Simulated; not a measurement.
# H_i (bond centre, by C) in SiC (F-43m), charge +1, part 2 of 2

One charge state (+1) of a hydrogen interstitial in SiC (F-43m), run in a cell of 54 host atoms with 1 H put in.

Plane-wave PAW DFT, r2SCAN; relaxation and single points of a defect supercell at fixed charge in a uniform background.

So far: The starting structure; Relaxation, r2SCAN.

### 3. Single point on the relaxed structure

Level of this step: plane-wave PAW DFT, r2SCAN; single point of a charged defect supercell on the structure relaxed with r2SCAN; PAW set soft_1.

This run also reports how far each state near the gap is spread.

File qp1.point/input.yaml:

```yaml
crystal:
  checkpoint: "../qp1.relax.run"
  host: checkpoint
total_charge: 1
basis:
  ecutwfc: 500
  xc_grid: 2
hamiltonian:
  xc: r2scan
  pseudopotentials: { kind: paw, paw: { folder: soft_1 } }
kpoints:
  mp_grid: { grid: [2, 2, 2], shift: [0.5, 0.5, 0.5] }
scf:
  occupations: { method: fixed }
  max_iter: 60
output:
  forces: true
  eigenvalues: true
  charged_corrections:
    epsilon: 7.06
    static_epsilon: 10.43
    defect_position: [0.375, 0.375, 0.541667]
  eigenstates: { localisation: true }
  populations: true
  band_densities: [{ bands: [v1, v1] }, { bands: [c1, c1] }]
  write_density: true
  write_potential: true
  volumetric_format: npy
  elf: true
checkpoint:
  read: "../qp1.relax.run"
  write: "../qp1.point.run"
  compress: false
  write_wavefunctions: false
  write_every: 100000
```

On the command line:

```sh
> dft run input.yaml --threads 4 --pin off --max-ram 7536MiB --backend cpu --events-out ev --progress --plain --runs-dir out
```

Numbers of over 12 decimals in the logs are rounded to 6 here.

The log of the run:

```text
[...]
crystal.checkpoint: the structure is that of <dir>, a `relax` run, at its step 11: its result, under r2scan at a charge of 1 e; 55 atoms read, 0 with a starting moment; crystal.structure_sha256 for this input is
[...]
Crystal: 55 atoms, lattice volume = 558.142 Å³
Basis set: ecut = 500 eV, 14163 PW (Γ), exchange–correlation on 144×144×144 points (8 copies of the dense FFT grid, shifted against one another)
Bands: 163, of which v1, the nominal top of the filled ones, is band 108 counted from 1 (107 counted from 0)
Symmetry: 1 space group operations
[...]
k-points: 4 of 8 (time reversal used)
[...]
SCF iter   1: F=—  HF=-24090.429283 eV  |F-HF|=—  |Δ(HF+E_count)|=         —  Δρ=1.25e-6  dr2=6.41e-9  dr2_τ=2.23e-10  ethr=9.40e-12  ⟨swp⟩=3.0  Hψ=1526  notcnv=0
[...]
SCF iter   2: F=-24090.429283 eV  HF=-24090.429283 eV  |F-HF|=2.24e-9  |Δ(HF+E_count)|=   3.70e-9  Δρ=7.87e-7  dr2=2.65e-9  dr2_τ=6.21e-11  ethr=2.97e-12  ⟨swp⟩=7.0  Hψ=3127  notcnv=0
SCF 1 converged in 2 iterations: F = -24090.429283 eV  dr2 = 2.65e-9
[...]
SCF converged after 2 iterations
Free energy (F): -24090.429283 eV
[...]
Internal energy: -24090.429283 eV  (E = F + TS)
E sigma→0 (E₀):  -24090.429283 eV
Fermi energy:    9.296265 eV
[...]
--- Forces (eV/Å), atoms counted from 1 ---
  atom   1  Si    -0.00083286    -0.00113998    -0.00102483
  atom   2  C      0.00020578    -0.00012018    -0.00037300
  [... 9 atoms left out ...]
  atom  12  C     -0.00093157    -0.00113677     0.00175000
  [... 11 atoms left out ...]
  atom  24  C     -0.00138517    -0.00642817     0.00174604
  [... 2 atoms left out ...]
  atom  27  Si     0.00274208     0.00089884    -0.00477460
  atom  28  C      0.00307958    -0.00216952     0.00323778
  atom  29  Si     0.00156079     0.00249681     0.00146566
  atom  30  C      0.00164032    -0.00181096    -0.00042283
  [... 2 atoms left out ...]
  atom  33  Si     0.00245997    -0.00119808    -0.00402889
  [... 6 atoms left out ...]
  atom  40  C      0.00189500    -0.00463407    -0.00065696
  [... 4 atoms left out ...]
  atom  45  Si     0.00031702     0.00610741    -0.00039638
  [... 9 atoms left out ...]
  atom  55  H     -0.00560842     0.00057200    -0.00254641
  max |Σ_I F_I| component: 7.57e-3 eV/Å
--- Charged-cell corrections in eV (Makov–Payne, q = +1.000 e, ε = 7.060 of the electrons, 10.430 with the ions) ---
[...]
E_corr1          = +0.357746  (monopole, q²α_M/2εL)
  F Makov-Payne    = n/a  (the rows are of the electrons' constant alone; dft place-levels tells what screens the charge)
[...]
--- Band table (eV) ---
[...]
[... further k-points left out ...]
--- Löwdin populations: 55 sites ---
  site symbol       q [e]
     0     Si      2.9347
     1      C      4.9629
  [... 9 atoms left out ...]
    11      C      4.9651
  [... 11 atoms left out ...]
    23      C      4.9657
  [... 2 atoms left out ...]
    26     Si      2.8983
    27      C      4.9367
    28     Si      2.9056
    29      C      4.9657
  [... 2 atoms left out ...]
    32     Si      2.8980
  [... 6 atoms left out ...]
    39      C      4.9655
  [... 4 atoms left out ...]
    44     Si      2.9240
  [... 9 atoms left out ...]
    54      H      0.7155
  spilling = 0.010075 (of n_electrons = 216.000000)
--- Band densities, each state counted as filled ---
  window                                       electrons  max residual (eV)  cut levels
  bands: [v1, v1]                               2.000000             3.5e-9           0
  bands: [c1, c1]                               2.000000             5.7e-5           0
```

It took 22 s on 4 threads of Arm Neoverse V2, shared host; peak memory 2.4 GiB.

From eigenstates.tsv, first k-point; energies on the run's zero. The participation number counts the atoms that a state is spread over, of 55; bands count from 0.

```
spin  band  energy (eV)  occupation  participation  largest share on  share
both   102        8.557        2.00           38.2               C44   0.04
both   103        8.658        2.00           39.8                C2   0.04
both   104        8.744        2.00           41.6               C14   0.04
both   105        8.761        2.00           42.6                C2   0.04
both   106        9.275        2.00           38.5               C50   0.04
both   107        9.296        2.00           39.8               C20   0.04
both   108       12.166        0.00           48.6              Si27   0.04
both   109       12.247        0.00           50.2              Si33   0.03
both   110       12.276        0.00           50.8              Si33   0.03
both   111       12.862        0.00           42.3              Si33   0.06
both   112       12.979        0.00           51.7              Si33   0.03
```

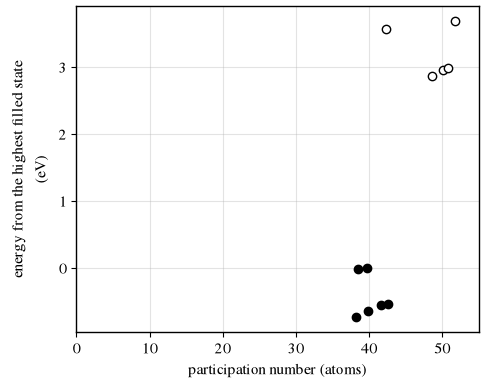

States next to the filling edge at the first k-point: energy against spread. Filled marks are occupied, open marks empty.

Under r2SCAN at the first k-point of a 2×2×2 shifted mesh, the highest filled state is spread over 40 of 55 atoms, and the lowest empty one, 2.87 eV above it, is spread over 49 of 55 atoms.

Löwdin populations of the atoms near the centre, and their excess over far atoms of the same element, which can also hold differences between inequivalent host sites (the log counts sites from 0):

```
atom  distance from the centre (Å)  electrons  excess
 C28                          0.92      4.937  -0.026
Si29                          1.06      2.906  -0.028
 H55                          1.15      0.716       -
 C24                          2.36      4.966   0.003
 C12                          2.39      4.965   0.002
Si33                          2.40      2.898  -0.036
 C30                          2.42      4.966   0.003
Si45                          2.44      2.924  -0.010
```

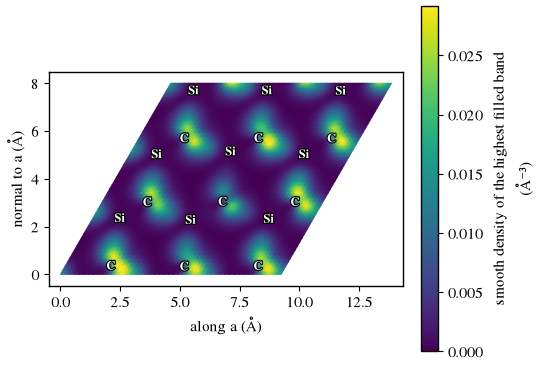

Smooth density of the highest filled band in the ac plane at fractional y = 0.375, through the centre, with atoms of Si and C within 0.45 Å of it.

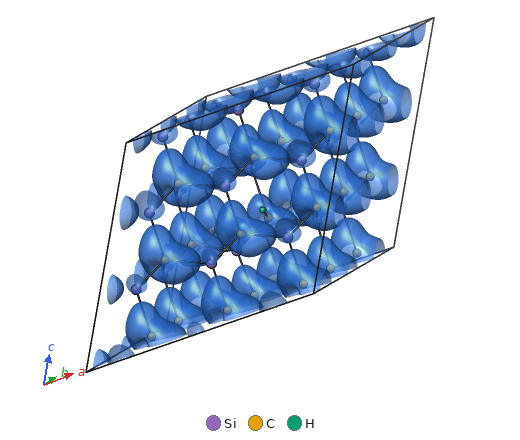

Surface of smooth density of the highest filled band = 0.0058 Å⁻³, which holds about 70 % of the integral of its size.

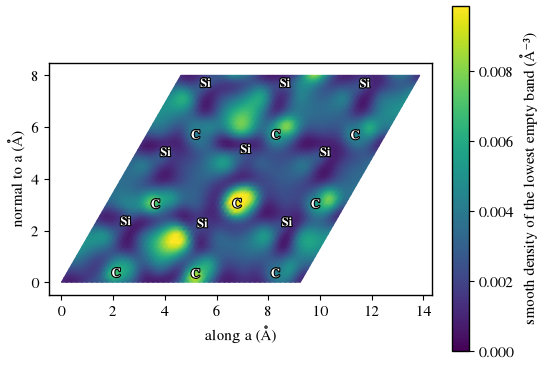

Smooth density of the lowest empty band in the ac plane at fractional y = 0.375, through the centre, with atoms of Si and C within 0.45 Å of it.

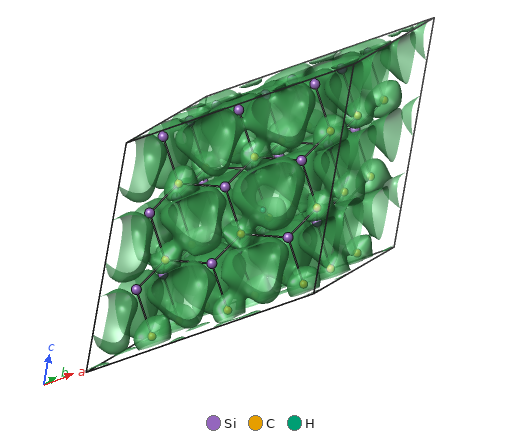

Surface of smooth density of the lowest empty band = 0.0036 Å⁻³, which holds about 70 % of the integral of its size.

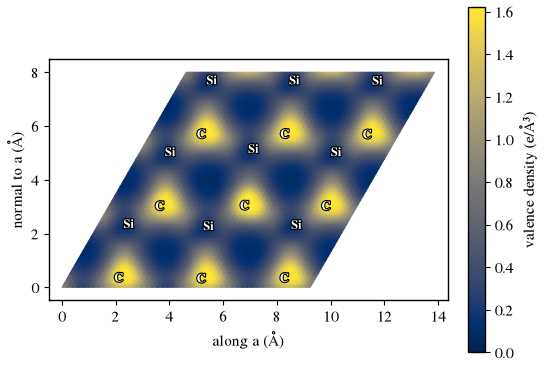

Valence density in the ac plane at fractional y = 0.375, through the centre, with atoms of Si and C within 0.45 Å of it. It is the smooth field of the valence electrons, not physical close to the nuclei.

From the caveats of place-levels on the r2SCAN run of this state at a 2×2×2 shifted mesh, each cut to its opening words:

- charge +1: it parts from the run at its places by a charge that spreads by about 3.2 Å along one vector (1.3 Å or more is wide), by its potential at epsilon 7.06, taken [...]

### 4. Summary of results

```json
{
  "charge": "+1",
  "total moment": "none, the run has no spin polarisation",
  "energy gained in the first finished relaxation of this state as set up": "8.18 eV, from the start as set up",
  "largest displacement from the places given at the start": "1.15 Å",
  "neighbours of H55": "C 1.11, Si 1.84, Si 1.91, C 2.14, Si 2.16, C 2.21 Å",
  "highest filled state at the first k-point": "spread over 40 of 55 atoms",
  "lowest empty state at the first k-point": "2.87 eV above it, spread over 49 of 55 atoms"
}
```

**Reading.** At charge +1 the cell relaxes by 8.18 eV from its start (a figure that depends in part on that start) in its first finished relaxation; after the last one (r2SCAN) atoms stand up to 1.15 Å from the places given at the start; at the first k-point the highest filled state is spread over 40 of 55 atoms and the lowest empty one lies 2.87 eV above it. place-levels (r2SCAN) holds charge +1 at 0 μB, and puts (+1/0) at 1.87 eV above the valence top, with a gap of 1.71 eV. The energy fell by 8.179 eV from the randomly displaced start; against the sites as typed, H55 ends farthest off, by 1.15 Å, once the mean shift is taken out. H55 ends 1.15 Å from where it was put, so the defect's name tells the start alone. Against a neutral run at the same places, place-levels reads the difference in charge as wide (3.17 Å where it is widest against the cell, wide from 1.31 Å); the carrier so read can be that of either run. Limits: r2SCAN makes the gap too small and tends to spread out bound carriers.

[Logs are printed without paths, hosts, clocks, repeated set-up lines and the standing remarks that a program may print on its own settings, such as how far it seeks lower states.]

[Hosts, paths, dates, database ids (printed as entryN), source tags and the programs' standing remarks are cut or masked in the printed files.]

[A defect's name tells the site on which it was built; relaxed atoms can leave that site.]

[For some hosts the program warned that the k-mesh of the response run may be too coarse for force constants and the static dielectric constant; such warnings are not shown here.]
